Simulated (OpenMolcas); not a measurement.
**Run report: Ni³⁺, multiconfigurational calculation**

- system: Ni³⁺, among 6 point charges of −1.5 e at 2.14 Å, tetragonal octahedron (D4h), axial distortion 0.9, whose field is part of the energies.
- method: state-averaged CASSCF, active space 7 electrons in the shell 3d, basis ANO-RCC-VDZP, DKH2 scalar Hamiltonian, spin-orbit coupling by RASSI with atomic mean-field integrals (OpenMolcas)

Input file:
```
&GATEWAY
Coord
1

Ni 0.0 0.0 0.0
Basis=ANO-RCC-VDZP
Group=XYZ
NoMove
AngMom=0.0 0.0 0.0
AMFI
XField
3 Angstrom 0
2.140000 0.000000 0.000000 -1.500000
0.000000 2.140000 0.000000 -1.500000
0.000000 0.000000 1.926000 -1.500000
&SEWARD
&RASSCF
FileOrb=start.orb
Symmetry=1
Spin=4
nActEl=7 0 0
Inactive=3 6
Ras2=5 0
CIRoot=10 10 1
SDav=10
CIMx=300
Iter=120 100
PrWF=0.3
OrbListing=Nothing
MaxOrb=0
>>> COPY $Project.JobIph JOB001
&RASSCF
FileOrb=start.orb
Symmetry=1
Spin=2
nActEl=7 0 0
Inactive=3 6
Ras2=5 0
CIRoot=40 40 1
SDav=40
CIMx=300
Iter=120 100
PrWF=0.3
OrbListing=Nothing
MaxOrb=0
>>> COPY $Project.JobIph JOB002
&RASSI
NrOfJobIphs=2 10 40
1 2 3 4 5 6 7 8 9 10
1 2 3 4 5 6 7 8 9 10 11 12 13 14 15 16 17 18 19 20 21 22 23 24 25 26 27
28 29 30 31 32 33 34 35 36 37 38 39 40
IphNames
JOB001
JOB002
EJob
SpinOrbit
DIPRint=1.0
SOCoupling=1000.0
Subsets=2
Property=9
'ANGMOM' 1 'ANGMOM' 2 'ANGMOM' 3 'MLTPL  1' 1 'MLTPL  1' 2 'MLTPL  1' 3
'AMFI' 1 'AMFI' 2 'AMFI' 3
SOProperty=3
'ANGMOM' 1 'ANGMOM' 2 'ANGMOM' 3
```

The file start.orb holds starting orbitals from an earlier step. A driver script formed the levels outside the program, from RASSI's spin-orbit matrix and the active-space energies, averaged over the components of each term or state.

Hardware: 1 thread of Arm Neoverse V1, 24 GiB of memory available, shared host.

Launched with:
```bash
OMP_NUM_THREADS=1 MOLCAS_MEM=1689 MOLCAS_PROJECT=a pymolcas a.inp > a.log  # once for each step of the input, in one work folder
```

The program's output (extracts):
```
--- SEWARD ---
Basis set label: NI.ANO-RCC...5S4P2D1F.

      Electronic valence basis set:
      ------------------
      Associated Effective Charge  28.000000 au
      Associated Actual Charge     28.000000 au
      Nuclear Model: Point charge

      Shell  nPrim  nBasis  Cartesian Spherical Contaminant
         s      21       5        X
         p      15       4        X
         d      10       2                 X
         f       6       1                 X
                  Relativistic Douglas-Kroll-Hess integrals:
                    - DKH order of Hamiltonian: 2
                    - DKH order of Properties : 0
                  Atomic mean-field integrals
--- RASSCF ---
Wave function specifications:
      -----------------------------

      Number of closed shell electrons          18
      Number of electrons in active shells       7
      Max number of holes in RAS1 space          0
      Max nr of electrons in RAS3 space          0
      Number of inactive orbitals                9
      Number of active orbitals                  5
      Number of secondary orbitals              20
      Spin quantum number                      1.5
      State symmetry                             1
Orbital specifications:
      -----------------------

      Symmetry species                           1   2
                                                ag  au
      Frozen orbitals                            0   0
      Inactive orbitals                          3   6
      Active orbitals                            5   0
      RAS1 orbitals                              0   0
      RAS2 orbitals                              5   0
      RAS3 orbitals                              0   0
      Secondary orbitals                         7  13
      Deleted orbitals                           0   0
      Number of basis functions                 15  19
      Number of CSFs                            10
      Number of root(s) required                10
      Iter CI   SX   CI       RASSCF       Energy    max ROT     max BLB   max BLB  Level Ln srch  Step   QN
          iter iter root      energy       change     param      element    value   shift minimum  type update
 Nr of preliminary CI iterations:   1
      Total energies have been shifted. Add                -1000.00 au
        1   1    6    0  -523.45204105    0.00E+00  -1.65E-01*   6  13 1  6.62E-01*  0.00   0.00    SX    NO
        2   1    6    0  -523.76170961   -3.10E-01* -7.92E-02    5  11 2  4.31E-01*  0.05   0.00    SX    NO
        3   1    6    0  -523.80551144   -4.38E-02* -6.12E-02    6  12 2 -2.25E-01*  0.00   0.00    SX    NO
        4   1    6    0  -523.82521805   -1.97E-02*  4.61E-02    5  11 2  1.77E-01*  0.00   0.00    SX    NO
        5   1    5    0  -523.83334781   -8.13E-03* -1.86E-02    6  12 2 -1.34E-01*  0.00   0.56    LS   YES
        6   1    5    0  -523.84716024   -1.38E-02* -2.05E-03    6  13 1  9.97E-03*  0.00   1.09    QN   YES
        7   1    4    0  -523.84726573   -1.05E-04*  4.88E-05    5  11 2  7.88E-04*  0.00   0.98    QN   YES
        8   1    3    0  -523.84726593   -1.93E-07* -7.65E-06    4  10 2  8.55E-05   0.00   1.12    QN   YES
        9   1    2    0  -523.84726593   -3.15E-09   4.20E-07    8  15 1  1.58E-06   0.00   1.01    QN   YES
      Convergence after  9 iterations
       10   1    2    0  -523.84726593   -1.14E-12   4.20E-07    6  12 2 -1.40E-07   0.00   1.01    QN   YES
      Natural orbitals and occupation numbers for root  1
      sym 1:   1.843114   1.843114   1.000000   1.156886   1.156886
      Natural orbitals and occupation numbers for root  2
      sym 1:   1.843114   1.156886   1.000000   1.843114   1.156886
      Natural orbitals and occupation numbers for root  3
      sym 1:   1.216206   1.783794   1.000000   1.783794   1.216206
::    RASSCF root number  1 Total energy:  -1523.88380165
::    RASSCF root number  2 Total energy:  -1523.88380165
::    RASSCF root number  3 Total energy:  -1523.88068387
::    RASSCF root number  4 Total energy:  -1523.87467325
::    RASSCF root number  5 Total energy:  -1523.87467325
::    RASSCF root number  6 Total energy:  -1523.87277434
::    RASSCF root number  7 Total energy:  -1523.86415726
::    RASSCF root number  8 Total energy:  -1523.78743182
::    RASSCF root number  9 Total energy:  -1523.77533111
::    RASSCF root number 10 Total energy:  -1523.77533111
--- RASSCF ---
Wave function specifications:
      -----------------------------

      Number of closed shell electrons          18
      Number of electrons in active shells       7
      Max number of holes in RAS1 space          0
      Max nr of electrons in RAS3 space          0
      Number of inactive orbitals                9
      Number of active orbitals                  5
      Number of secondary orbitals              20
      Spin quantum number                      0.5
      State symmetry                             1
Orbital specifications:
      -----------------------

      Symmetry species                           1   2
                                                ag  au
      Frozen orbitals                            0   0
      Inactive orbitals                          3   6
      Active orbitals                            5   0
      RAS1 orbitals                              0   0
      RAS2 orbitals                              5   0
      RAS3 orbitals                              0   0
      Secondary orbitals                         7  13
      Deleted orbitals                           0   0
      Number of basis functions                 15  19
      Number of CSFs                            40
      Number of root(s) required                40
      Iter CI   SX   CI       RASSCF       Energy    max ROT     max BLB   max BLB  Level Ln srch  Step   QN
          iter iter root      energy       change     param      element    value   shift minimum  type update
 Nr of preliminary CI iterations:   1
      Total energies have been shifted. Add                -1000.00 au
        1   1    5    0  -523.70778176    0.00E+00   5.89E-03    8  15 1 -1.76E-02*  0.00   0.00    SX    NO
        2   1    5    0  -523.70801375   -2.32E-04* -3.42E-03    6  12 2 -1.67E-02*  0.00   0.00    SX    NO
        3   1    5    0  -523.70807214   -5.84E-05* -2.93E-03    6  12 2  1.10E-02*  0.00   0.00    SX    NO
        4   1    5    0  -523.70810708   -3.49E-05* -2.32E-03    6  12 2 -9.20E-03*  0.00   0.00    SX    NO
        5   1    5    0  -523.70812987   -2.28E-05*  1.03E-03    6  12 2  7.33E-03*  0.00   0.55    LS   YES
        6   1    3    0  -523.70817080   -4.09E-05* -6.98E-06    8  15 1 -3.34E-05   0.00   1.01    QN   YES
        7   1    3    0  -523.70817080   -1.36E-09  -3.09E-07    6  12 2 -3.39E-06   0.00   1.03    QN   YES
      Convergence after  7 iterations
        8   1    3    0  -523.70817080   -6.59E-12  -3.09E-07    6  12 2 -5.14E-07   0.00   1.03    QN   YES
      Natural orbitals and occupation numbers for root  1
      sym 1:   1.705002   1.754153   1.754153   0.599706   1.186986
      Natural orbitals and occupation numbers for root  2
      sym 1:   1.616189   1.616189   1.342915   0.905498   1.519209
      Natural orbitals and occupation numbers for root  3
      sym 1:   1.670023   1.564561   1.291665   1.125509   1.348242
::    RASSCF root number  1 Total energy:  -1523.78561059
::    RASSCF root number  2 Total energy:  -1523.78247962
::    RASSCF root number  3 Total energy:  -1523.78166087
::    RASSCF root number  4 Total energy:  -1523.78166087
::    RASSCF root number  5 Total energy:  -1523.78160055
::    RASSCF root number  6 Total energy:  -1523.78074682
::    RASSCF root number  7 Total energy:  -1523.78074682
::    RASSCF root number  8 Total energy:  -1523.77745657
::    RASSCF root number  9 Total energy:  -1523.77711711
::    RASSCF root number 10 Total energy:  -1523.75416266
::    RASSCF root number 11 Total energy:  -1523.75416266
::    RASSCF root number 12 Total energy:  -1523.75264422
::    RASSCF root number 13 Total energy:  -1523.74972416
::    RASSCF root number 14 Total energy:  -1523.74963597
::    RASSCF root number 15 Total energy:  -1523.74963597
::    RASSCF root number 16 Total energy:  -1523.74889436
::    RASSCF root number 17 Total energy:  -1523.74706423
::    RASSCF root number 18 Total energy:  -1523.74560905
::    RASSCF root number 19 Total energy:  -1523.74560905
::    RASSCF root number 20 Total energy:  -1523.74496871
::    RASSCF root number 21 Total energy:  -1523.74143842
::    RASSCF root number 22 Total energy:  -1523.73767959
::    RASSCF root number 23 Total energy:  -1523.73767959
::    RASSCF root number 24 Total energy:  -1523.73766408
::    RASSCF root number 25 Total energy:  -1523.73646927
::    RASSCF root number 26 Total energy:  -1523.73370360
::    RASSCF root number 27 Total energy:  -1523.73110335
::    RASSCF root number 28 Total energy:  -1523.73110335
::    RASSCF root number 29 Total energy:  -1523.65381548
::    RASSCF root number 30 Total energy:  -1523.65269743
--- RASSI ---
SPIN-FREE ENERGIES:
  (Shifted by EMIN (a.u.) =      -1523.8838016491)

 SF State       Relative EMIN(au)   Rel lowest level(eV)    D:o, cm**(-1)      L_eff

     1             0.0000000000        0.0000000000              0.0000         3.0
     2             0.0000000000        0.0000000000              0.0000         3.0
     3             0.0031177803        0.0848391229            684.2737         3.0
     4             0.0091283952        0.2483962885           2003.4512         3.0
     5             0.0091283952        0.2483962885           2003.4512         3.0
     6             0.0110273100        0.3000683927           2420.2148         3.0
     7             0.0196443891        0.5345510592           4311.4451         3.0
     8             0.0963698320        2.6223567216          21150.7334         1.0
    11             0.0981910582        2.6719148119          21550.4463         4.0
    12             0.1013220312        2.7571129249          22237.6154         4.0
    13             0.1021407806        2.7793922317          22417.3102         4.1
    14             0.1021407806        2.7793922317          22417.3102         4.1
    15             0.1022010986        2.7810335676          22430.5484         4.0
    16             0.1030548308        2.8042648058          22617.9210         4.0
    17             0.1030548308        2.8042648058          22617.9210         4.0
    18             0.1063450800        2.8937970463          23340.0472         4.0
    19             0.1066845436        2.9030343233          23414.5509         4.0
    10             0.1084705431        2.9516338456          23806.5325         1.0
     9             0.1084705431        2.9516338456          23806.5325         1.0
    20             0.1296389885        3.5276565882          28452.4692         3.5
    21             0.1296389885        3.5276565882          28452.4692         3.5
    22             0.1311574305        3.5689755016          28785.7287         4.4
    23             0.1340774938        3.6484344698          29426.6085         4.9
    24             0.1341656788        3.6508341059          29445.9629         4.9
    25             0.1341656788        3.6508341059          29445.9629         4.9
    26             0.1349072921        3.6710144330          29608.7282         4.9
    27             0.1367374202        3.7208147558          30010.3949         4.3
    28             0.1381925948        3.7604120742          30329.7688         3.7
    29             0.1381925948        3.7604120742          30329.7688         3.7
    30             0.1388329436        3.7778368516          30470.3091         4.9
    31             0.1423632330        3.8739009203          31245.1181         3.4
    32             0.1461220606        3.9761838301          32070.0854         4.5
    33             0.1461220606        3.9761838301          32070.0854         4.5
    34             0.1461375697        3.9766058533          32073.4892         2.1
    35             0.1473323801        4.0091183013          32335.7198         2.3
    36             0.1500980525        4.0843760817          32942.7147         2.1
    37             0.1526982943        4.1551322661          33513.4019         2.8
    38             0.1526982943        4.1551322661          33513.4019         2.8
    39             0.2299861715        6.2582425435          50476.1302         3.0
    40             0.2311042222        6.2886662531          50721.5140         3.0
Eigenvalues of complex Hamiltonian:
   -----------------------------------
  (Shifted by EMIN (a.u.) =      -1523.8838016491)

 SO State       Relative EMIN(au)   Rel lowest level(eV)    D:o, cm**(-1)     J-value

     1            -0.0049737582        0.0000000000              0.0000         2.0
     2            -0.0049737582        0.0000000000              0.0000         2.0
     3            -0.0027595508        0.0602516528            485.9624         3.2
     4            -0.0027595508        0.0602516528            485.9624         3.2
     5            -0.0012821204        0.1004545816            810.2208         3.7
     6            -0.0012821204        0.1004545816            810.2208         3.7
     7             0.0005852413        0.1512680832           1220.0594         3.7
     8             0.0005852413        0.1512680832           1220.0594         3.7
     9             0.0015887895        0.1785760221           1440.3128         3.2
    10             0.0015887895        0.1785760221           1440.3128         3.2
    11             0.0029321291        0.2151301531           1735.1417         2.7
    12             0.0029321291        0.2151301531           1735.1417         2.7
    13             0.0082881648        0.3608753088           2910.6557         3.1
    14             0.0082881648        0.3608753088           2910.6557         3.1
    15             0.0090117678        0.3805655493           3069.4682         3.2
    16             0.0090117678        0.3805655493           3069.4682         3.2
    17             0.0096431319        0.3977458436           3208.0366         2.4
    18             0.0096431319        0.3977458436           3208.0366         2.4
    19             0.0101954995        0.4127765317           3329.2673         2.4
    20             0.0101954995        0.4127765317           3329.2673         2.4
    21             0.0120721514        0.4638428303           3741.1447         2.2
    22             0.0120721514        0.4638428303           3741.1447         2.2
    23             0.0126953543        0.4808010443           3877.9219         2.0
    24             0.0126953543        0.4808010443           3877.9219         2.0
    25             0.0212221846        0.7128279189           5749.3449         2.1
    26             0.0212221846        0.7128279189           5749.3449         2.1
    27             0.0214766337        0.7197518317           5805.1900         2.2
    28             0.0214766337        0.7197518317           5805.1900         2.2
    29             0.0953392394        2.7296557239          22016.1582         1.6
    30             0.0953392394        2.7296557239          22016.1582         1.6
    31             0.0956184399        2.7372531564          22077.4356         2.1
    32             0.0956184399        2.7372531564          22077.4356         2.1
    33             0.0963205467        2.7563584551          22231.5302         3.7
    34             0.0963205467        2.7563584551          22231.5302         3.7
    35             0.0991586717        2.8335877726          22854.4267         4.3
    36             0.0991586717        2.8335877726          22854.4267         4.3
    37             0.0994355935        2.8411231967          22915.2040         3.4
    38             0.0994355935        2.8411231967          22915.2040         3.4
    39             0.1007704275        2.8774458800          23208.1662         4.1
    40             0.1007704275        2.8774458800          23208.1662         4.1
    41             0.1034658363        2.9507916907          23799.7400         3.3
Weights of the five most important spin-orbit-free states for each spin-orbit state.

 SO State  Total energy (au)           Spin-free states, spin, and weights
 -------------------------------------------------------------------------------------------------------
    1        -0.004974       1 1.5  0.4735    2 1.5  0.4735    3 1.5  0.0261    5 1.5  0.0120    4 1.5  0.0120
    2        -0.004974       2 1.5  0.4735    1 1.5  0.4735    3 1.5  0.0261    4 1.5  0.0120    5 1.5  0.0120
    3        -0.002760       2 1.5  0.4087    1 1.5  0.4087    3 1.5  0.1221    6 1.5  0.0377    4 1.5  0.0089
    4        -0.002760       1 1.5  0.4087    2 1.5  0.4087    3 1.5  0.1221    6 1.5  0.0377    5 1.5  0.0089
    5        -0.001282       1 1.5  0.3048    2 1.5  0.3048    3 1.5  0.2287    6 1.5  0.0777    5 1.5  0.0407
    6        -0.001282       2 1.5  0.3048    1 1.5  0.3048    3 1.5  0.2287    6 1.5  0.0777    4 1.5  0.0407
    7         0.000585       3 1.5  0.6016    4 1.5  0.1256    5 1.5  0.1256    2 1.5  0.0658    1 1.5  0.0658
    8         0.000585       3 1.5  0.6016    5 1.5  0.1256    4 1.5  0.1256    2 1.5  0.0658    1 1.5  0.0658
    9         0.001589       1 1.5  0.2735    2 1.5  0.2735    3 1.5  0.2015    4 1.5  0.0913    5 1.5  0.0913
   10         0.001589       1 1.5  0.2735    2 1.5  0.2735    3 1.5  0.2015    5 1.5  0.0913    4 1.5  0.0913
   11         0.002932       3 1.5  0.3712    1 1.5  0.2612    2 1.5  0.2612    4 1.5  0.0491    5 1.5  0.0491
   12         0.002932       3 1.5  0.3712    2 1.5  0.2612    1 1.5  0.2612    4 1.5  0.0491    5 1.5  0.0491
```

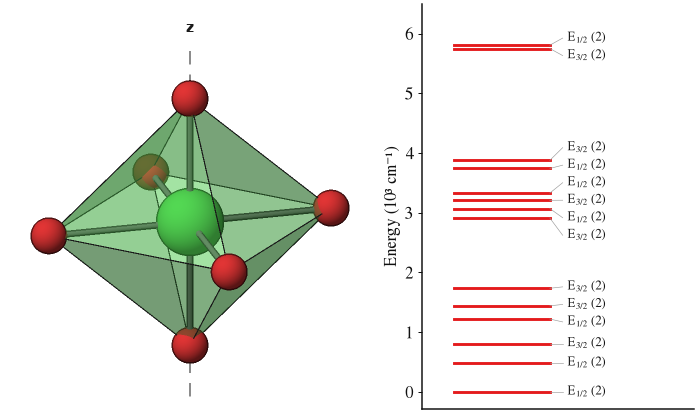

Fig. 1: Ni³⁺ (3d⁷) among 6 point charges of −1.5 e at 2.14 Å, arranged as: tetragonal octahedron (D4h), axial distortion 0.9, with its levels. Labels give the representation in O, Td, D4 or D3 as the site allows (double group for half-integer spin) where it could be assigned and, in brackets, the degeneracy; spin-free states, where drawn, share the zero of the spin-orbit levels. The ground level is E₁/₂, a Kramers doublet, 100 % from states of spin multiplicity 4. Its principal g values are 0.82, 0.82 and 10.97, easy-axis. The next level lies at 486 cm⁻¹ (E₁/₂).

Summary:

| quantity | value |
| --- | --- |
| outcome | converged |
| energy of the lowest spin-free term | −1523.88380 hartree |
| energy of the lowest spin-orbit level | −1523.88878 hartree |
| largest spread among components of a term | 0.0 cm⁻¹ |
| wall time | 10 s |
| peak memory | 0.35 GiB |

Remarks:

Without dynamic correlation the splittings between terms come out too large, often by 20 to 50 %. Limits: point charges lack covalency, field too small at true ligand charges; small active space favours high spin, ground spin may be wrong.
